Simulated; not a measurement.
# SiO2 (P3_221): O_i (8-fold void), q = +1, part 2 of 2

How does the lattice of SiO2 (P3_221) respond to O_i (8-fold void) at charge +1, and which states lie at the filling edge? The model is a cell of 72 host atoms with 1 O put in.

Plane-wave PAW DFT, PBEsol; relaxation and single points of a defect supercell at fixed charge in a uniform background.

So far: Set-up; Relaxing the atoms, PBEsol.

### Step 2. Relaxing the atoms, PBEsol (continued)

Level of this step: plane-wave PAW DFT, PBEsol; relaxation of all atoms of a defect supercell at fixed charge in a uniform background; PAW set soft_1.

Relaxation path:

| step | energy less that of the first step (eV) | largest force component (eV/Å) |
| --- | --- | --- |
| 1 | 0.0000 | 3.5193 |
| 2 | -1.8040 | 2.2879 |
| 3 | -3.1919 | 0.4090 |
| 4 | -3.2725 | 0.2457 |
| 5 | -3.2780 | 0.2348 |
| 6 | -3.3200 | 0.3939 |
| 7 | -3.5188 | 1.2111 |
| 8 | -4.0496 | 1.3419 |
| 9 | -4.4305 | 0.8445 |
| 10 | -4.6164 | 1.6522 |
| 11 | -4.5029 | 1.4403 |
| 12 | -4.7546 | 0.3280 |
| 13 | -4.7570 | 0.2992 |
| 14 | -4.7783 | 0.1004 |
| 15 | -4.7822 | 0.0333 |
| 16 | -4.7812 | 0.0986 |
| 17 | -4.7830 | 0.0144 |

Relaxation steps 11, 16 were tried and not accepted.

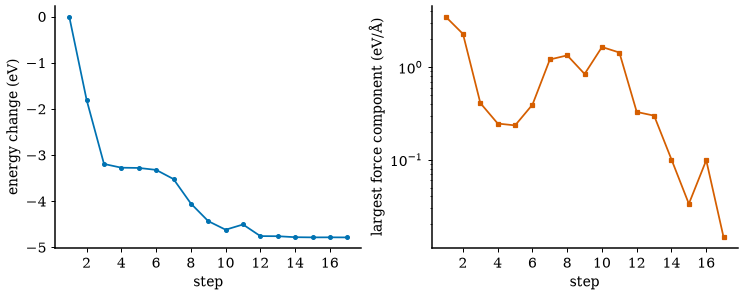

Energy and largest force along the relaxation.

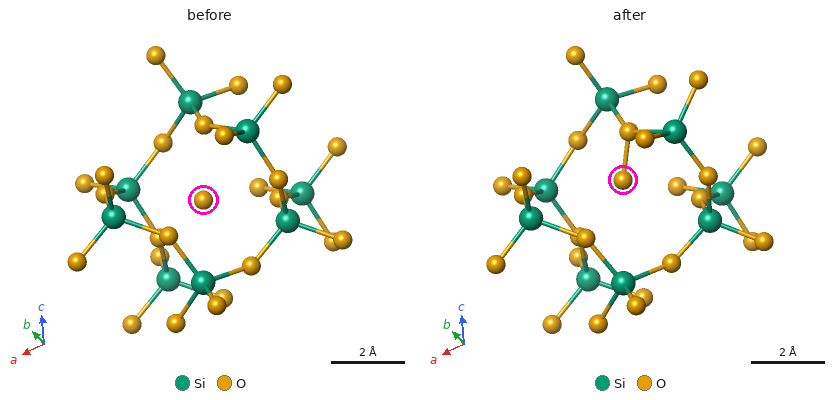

Before and after: the atoms that start within 5 Å of the centre. O73, which moves most, is ringed if it is among them.

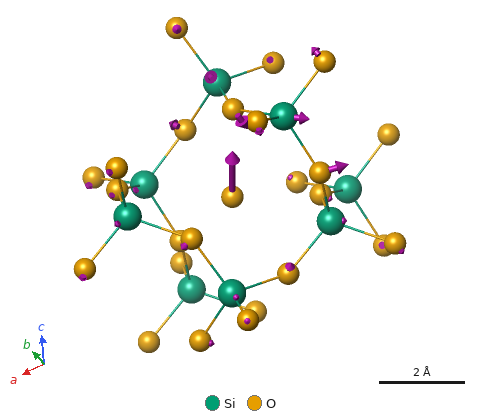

Displacements in the relaxation from the typed sites near the centre, exaggerated, the mean shift taken out; the longest in the cell stands for 0.76 Å.

The atoms that moved most (Å, from the sites as typed, ahead of the random displacement, the mean shift of all atoms taken out):

| atom | dx | dy | dz | length |
| --- | --- | --- | --- | --- |
| O73 | -0.532 | 0.453 | 0.297 | 0.759 |
| O53 | 0.078 | -0.256 | -0.123 | 0.294 |
| O43 | -0.204 | -0.195 | 0.062 | 0.288 |
| Si10 | 0.175 | -0.064 | 0.153 | 0.241 |
| Si47 | -0.181 | -0.117 | -0.063 | 0.224 |
| O15 | 0.132 | 0.051 | 0.102 | 0.174 |
| O51 | 0.060 | 0.071 | 0.129 | 0.159 |
| O45 | -0.108 | 0.071 | 0.022 | 0.131 |

The largest force component ends at 0.0144 eV/Å, within the tolerance of 0.02 eV/Å. The energy fell by 4.78 eV, counted from the randomly displaced start.

Neighbours of O73 at the end:

| atom | distance (Å) |
| --- | --- |
| O53 | 1.370 |
| O4 | 2.323 |
| Si47 | 2.496 |
| Si10 | 2.607 |
| O15 | 2.622 |
| O59 | 2.625 |
| O43 | 2.626 |
| Si39 | 2.655 |
| O45 | 2.691 |

Among the atoms that came to bonding distance: O53–O73 1.37 Å (from 2.28).

### Step 3. Single point on the relaxed structure

The relaxed structure is kept and the sampling changed to a 2×2×2 shifted mesh. This run also reports how far each state near the gap is spread, and the spin density at the nuclei.

The sampling is now a 2×2×2 shifted mesh.

qp1_M1.point/input.yaml

```yaml
crystal:
  checkpoint: "../qp1_M1.relax.run"
  host: checkpoint
total_charge: 1
basis:
  ecutwfc: 420
  xc_grid: 2
hamiltonian:
  xc: pbesol
  pseudopotentials: { kind: paw, paw: { folder: soft_1 }, xc_functional: pbe }
kpoints:
  mp_grid: { grid: [2, 2, 2], shift: [0.5, 0.5, 0.5] }
magnetization:
  spin_polarized: true
  initial_magnetization: 1
  spin_locking: { lock_magnetization: hard }
scf:
  occupations: { method: fermi_dirac, width: 0.01 }
  max_iter: 80
output:
  forces: true
  eigenvalues: true
  charged_corrections:
    epsilon: [2.49, 2.49, 2.52]
    static_epsilon: [4.63, 4.63, 4.85]
    defect_position: [1.0, 0.173757, 0.416667]
  eigenstates: { localisation: true }
  populations: true
  efg: {}
checkpoint:
  read: "../qp1_M1.relax.run"
  write: "../qp1_M1.point.run"
  compress: false
  write_wavefunctions: false
  write_every: 100000
```

The run is started by

```sh
dft run input.yaml --threads 4 --pin off --max-ram 7536MiB --backend cpu --events-out ev --progress --plain --runs-dir out
```

Numbers of over 12 decimals in the logs are rounded to 6 here.

Output:

```text
[...]
crystal.checkpoint: the structure is that of <dir>, a `relax` run, at its step 17: its result, under pbesol at a charge of 1 e; 73 atoms read, 0 with a starting moment; crystal.structure_sha256 for this input is
[...]
Crystal: 73 atoms, lattice volume = 923.038 Å³
Basis set: ecut = 420 eV, 18049 PW (Γ), exchange–correlation on 144×144×150 points (8 copies of the dense FFT grid, shifted against one another)
Bands: 268, of which v1, the nominal top of the filled ones, is band 195 counted from 1 (194 counted from 0)
Symmetry: 1 space group operations
[...]
k-points: 4 of 8 (time reversal used)
[...]
Stability of the state it starts from, as read at its close in the collinear treatment: not read negative (Ritz values of 1 − χ₀K, real part plus size of imaginary part, from 0.91 to 1.0, by its mixing steps under no symmetry); [...]
Starting moments: Σ|m| = 1 μB on 73 of 73 sites; this step starts from the density that it was given
[...]
iter 1 solved again at ethr=3.99e-7 eV; its pass at ethr=3.10e-3 eV (dr2=1.55e-3 eV) is discarded
[...]
SCF iter   6: F=-42477.744682 eV  HF=-42477.744682 eV  |F-HF|=3.09e-9  |Δ(HF+E_count)|=   1.46e-8  Δρ=8.37e-7 (↑6.32e-7 ↓8.37e-7)  dr2=1.37e-8  dr2_m=9.04e-10  M=1.000 μB ∫|m|=1.074 μB  ethr=2.26e-11  ⟨swp⟩=3.6  Hψ=5224  notcnv=0
SCF 1 converged in 6 iterations: F = -42477.744682 eV  dr2 = 1.37e-8
[...]
SCF converged after 6 iterations
[...]
Magnetization: 1.0000 μB (195.0000 up, 194.0000 down)
Absolute magnetization: 1.0747 μB (∫|ρ↑−ρ↓|, with the PAW one-centre terms)
[...]
Per-site moments (μB) at R_I (Å): [(-0.00017985, 0.667075), (-1.072004229721505e-5, 0.667332), (-9.054689277599998e-6, 0.667770), [... 70 left out ...]
Free energy (F): -42477.744682 eV
[...]
Internal energy: -42477.744682 eV  (E = F + TS)
E sigma→0 (E₀):  -42477.744682 eV
Fermi energy:    2.936298 (↑ 5.094942, ↓ 2.934943) eV
[...]
--- Forces (eV/Å), atoms counted from 1 ---
  atom   1  Si    -0.00332424    -0.00147334    -0.00635698
  atom   2  Si    -0.00140288    -0.00976620    -0.00121761
  [... 1 atom left out ...]
  atom   4  O     -0.00158095     0.00347103     0.00300622
  atom   5  O     -0.00404321     0.00225799    -0.00124652
  [... 1 atom left out ...]
  atom   7  O     -0.00061886    -0.00184764     0.00180198
  [... 3 atoms left out ...]
  atom  11  Si     0.00417238    -0.00774131    -0.00636552
  [... 3 atoms left out ...]
  atom  15  O      0.00418287    -0.00452260    -0.00571506
  [... 23 atoms left out ...]
  atom  39  Si    -0.01123857    -0.01259283     0.00123997
  [... 5 atoms left out ...]
  atom  45  O      0.00700589     0.00406337    -0.00118675
  [... 7 atoms left out ...]
  atom  53  O      0.00269475    -0.00248335     0.00068282
  [... 5 atoms left out ...]
  atom  59  O      0.00768969    -0.00280653     0.00585785
  [... 13 atoms left out ...]
  atom  73  O      0.00766397     0.01192753     0.00388277
  max |Σ_I F_I| component: 8.16e-5 eV/Å
--- PAW observables at the nuclei: V_zz in 10²¹ V/m², potentials from the cell's mean, atoms counted from 1 ---
  [... 6 lines on atoms farther from the defect left out ...]
  atom   4  O  V_zz =    +8.597635   η = 0.3908   by run symmetry: allowed
            electrostatic potential = -618.569953 V   contact ρ = 2144.358875 e/Å³   contact ρ_s (e/Å³): all electrons +0.255063, valence +0.407328
  atom   5  O  V_zz =    +9.567311   η = 0.1675   by run symmetry: allowed
[...]
atom   7  O  V_zz =    +9.323055   η = 0.1942   by run symmetry: allowed
[...]
atom  11  Si V_zz =    +1.664630   η = 0.2538   by run symmetry: allowed
[...]
atom  15  O  V_zz =    +9.719392   η = 0.2939   by run symmetry: allowed
[...]
atom  39  Si V_zz =    +0.835744   η = 0.4075   by run symmetry: allowed
[...]
atom  45  O  V_zz =    +9.760785   η = 0.1738   by run symmetry: allowed
[...]
atom  53  O  V_zz =   +17.613592   η = 0.6060   by run symmetry: allowed
[...]
atom  59  O  V_zz =    +9.326927   η = 0.3104   by run symmetry: allowed
[...]
atom  73  O  V_zz =   -30.687810   η = 0.8516   by run symmetry: allowed
[...]
F Makov-Payne    = n/a  (the rows are of the electrons' constant alone; dft place-levels tells what screens the charge)
[...]
--- Band table (eV; the first three rows and the last of 8) ---
[...]
[... further k-points left out ...]
--- Löwdin populations: 73 sites ---
  site symbol       q [e]    m [muB]
     0     Si      2.2885    -0.0016
     1     Si      2.2920    -0.0001
  [... 1 atom left out ...]
     3      O      6.6891     0.1034
     4      O      6.7319     0.0038
  [... 1 atom left out ...]
     6      O      6.7333     0.0008
  [... 3 atoms left out ...]
    10     Si      2.2932    -0.0010
  [... 3 atoms left out ...]
    14      O      6.7177    -0.0001
  [... 23 atoms left out ...]
    38     Si      2.2980    -0.0031
  [... 5 atoms left out ...]
    44      O      6.7279     0.0111
  [... 7 atoms left out ...]
    52      O      6.2187     0.1662
  [... 5 atoms left out ...]
    58      O      6.7285     0.0324
  [... 13 atoms left out ...]
    72      O      6.1065     0.6553
  spilling = 0.013594 (of n_electrons = 389.000000)
```

Elapsed: 2.7 min, on 4 threads of Arm Neoverse V2, shared host; peak memory 4.8 GiB.

Under PBEsol at a 2×2×2 shifted mesh the largest force component on this structure is 0.01 eV/Å.

States next to the filling edge at the first k-point, on the run's own zero (eigenstates.tsv). The participation number counts the atoms that a state is spread over, of 73; bands count from 0.

| spin | band | energy (eV) | occupation | participation | largest share on | share |
| --- | --- | --- | --- | --- | --- | --- |
| down | 188 | 2.263 | 1.00 | 28.4 | O73 | 0.10 |
| down | 189 | 2.287 | 1.00 | 30.6 | O73 | 0.07 |
| down | 190 | 2.306 | 1.00 | 23.6 | O24 | 0.09 |
| down | 191 | 2.353 | 1.00 | 33.4 | O50 | 0.06 |
| down | 192 | 2.384 | 1.00 | 28.9 | O23 | 0.08 |
| down | 193 | 2.401 | 1.00 | 13.7 | O73 | 0.24 |
| down | 194 | 3.464 | 0.00 | 2.6 | O73 | 0.59 |
| down | 195 | 8.198 | 0.00 | 3.9 | O73 | 0.39 |
| down | 196 | 8.772 | 0.00 | 40.8 | O53 | 0.07 |
| down | 197 | 9.341 | 0.00 | 36.0 | Si10 | 0.07 |
| down | 198 | 9.544 | 0.00 | 53.9 | O41 | 0.04 |
| up | 189 | 2.242 | 1.00 | 35.1 | O73 | 0.06 |
| up | 190 | 2.281 | 1.00 | 33.0 | O44 | 0.06 |
| up | 191 | 2.304 | 1.00 | 28.5 | O60 | 0.07 |
| up | 192 | 2.348 | 1.00 | 33.3 | O6 | 0.05 |
| up | 193 | 2.358 | 1.00 | 32.3 | O24 | 0.06 |
| up | 194 | 2.395 | 1.00 | 31.0 | O23 | 0.06 |
| up | 195 | 7.807 | 0.00 | 3.2 | O73 | 0.43 |
| up | 196 | 8.736 | 0.00 | 39.4 | O53 | 0.07 |
| up | 197 | 9.316 | 0.00 | 37.2 | Si10 | 0.07 |
| up | 198 | 9.538 | 0.00 | 53.7 | O41 | 0.04 |
| up | 199 | 9.751 | 0.00 | 54.4 | O52 | 0.04 |

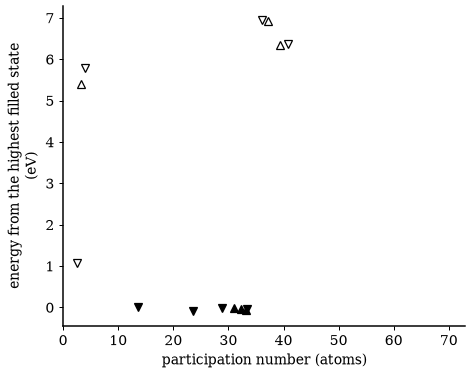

States next to the filling edge at the first k-point: energy against spread. Filled marks are occupied, open marks empty; triangles up and down are the spins.

Under PBEsol at the first k-point of a 2×2×2 shifted mesh, the highest filled state is spin down, spread over 14 of 73 atoms, and the lowest empty one, 1.06 eV above it, is spin down, spread over 3 of 73 atoms.

Löwdin populations of the atoms near the centre, and their excess over far atoms of the same element, which can also hold differences between inequivalent host sites (the log counts sites from 0):

| atom | distance from the centre (Å) | electrons | excess |
| --- | --- | --- | --- |
| O73 | 0.76 | 6.107 | -0.630 |
| O53 | 2.04 | 6.219 | -0.518 |
| O7 | 2.28 | 6.733 | -0.003 |
| O59 | 2.33 | 6.728 | -0.008 |
| O4 | 2.37 | 6.689 | -0.047 |
| O45 | 2.39 | 6.728 | -0.008 |
| Si11 | 2.53 | 2.293 | 0.003 |
| Si39 | 2.54 | 2.298 | 0.008 |

The largest moments in the atoms' spheres: O73 0.43, O53 0.11, O4 0.08, O59 0.03, O54 0.01, O45 0.01 μB.

Isotropic hyperfine couplings from the contact spin densities (Fermi contact term with core polarisation, no dipolar part), the largest:

| atom | isotope | distance from the centre (Å) | contact spin density (e/Å³) | A (MHz) |
| --- | --- | --- | --- | --- |
| O4 | 17O | 2.37 | 0.255 | -22.9 |
| O73 | 17O | 0.76 | 0.236 | -21.2 |
| O53 | 17O | 2.04 | 0.151 | -13.5 |
| O59 | 17O | 2.33 | 0.146 | -13.1 |
| Si21 | 29Si | 3.06 | -0.0282 | 3.7 |
| Si47 | 29Si | 3.15 | -0.0266 | 3.5 |
| O54 | 17O | 3.61 | 0.0338 | -3.0 |
| Si1 | 29Si | 2.82 | -0.0226 | 3.0 |
| O27 | 17O | 4.34 | 0.0238 | -2.1 |
| Si39 | 29Si | 2.54 | -0.0119 | 1.6 |

### Step 4. Summary of results

```yaml
charge: +1
total_moment: 1.00 μB, locked in the input
energy_gained_in_the_first_finished_relaxation_of_this_state_as_set_up: 4.78 eV, from the start as set up
largest_displacement_from_the_places_given_at_the_start: 0.76 Å
neighbours_of_o73: O 1.37, O 2.32, Si 2.50, Si 2.61, O 2.62, O 2.62, O 2.63, Si 2.66 Å
highest_filled_state_at_the_first_k_point: spin down, spread over 14 of 73 atoms
lowest_empty_state_at_the_first_k_point: 1.06 eV above it, spin down, spread over 3 of 73 atoms
largest_moment_in_an_atom_s_sphere: 0.43 μB on O73
largest_contact_hyperfine_coupling: -23 MHz (17O, O4)
```

In words: At charge +1 the cell relaxes by 4.78 eV from its start (a figure that depends in part on that start) in its first finished relaxation; after the last one (PBEsol) atoms stand up to 0.76 Å from the places given at the start; at the first k-point the highest filled state is spread over 14 of 73 atoms and the lowest empty one lies 1.06 eV above it. The energy fell by 4.783 eV from the randomly displaced start; against the sites as typed, O73 ends farthest off, by 0.76 Å, once the mean shift is taken out. O73 ends 0.76 Å from where it was put, so the defect's name tells the start alone. Keep in mind: PBEsol makes the gap too small and tends to spread out bound carriers.

[Logs are printed without paths, hosts, clocks, repeated set-up lines and the standing remarks that a program may print on its own settings, such as how far it seeks lower states.]

[Hosts, paths, dates, database ids (printed as entryN), source tags and the programs' standing remarks are cut or masked in the printed files.]

[A defect's name tells the site on which it was built; relaxed atoms can leave that site.]

[For some hosts the program warned that the k-mesh of the response run may be too coarse for force constants and the static dielectric constant; such warnings are not shown here.]
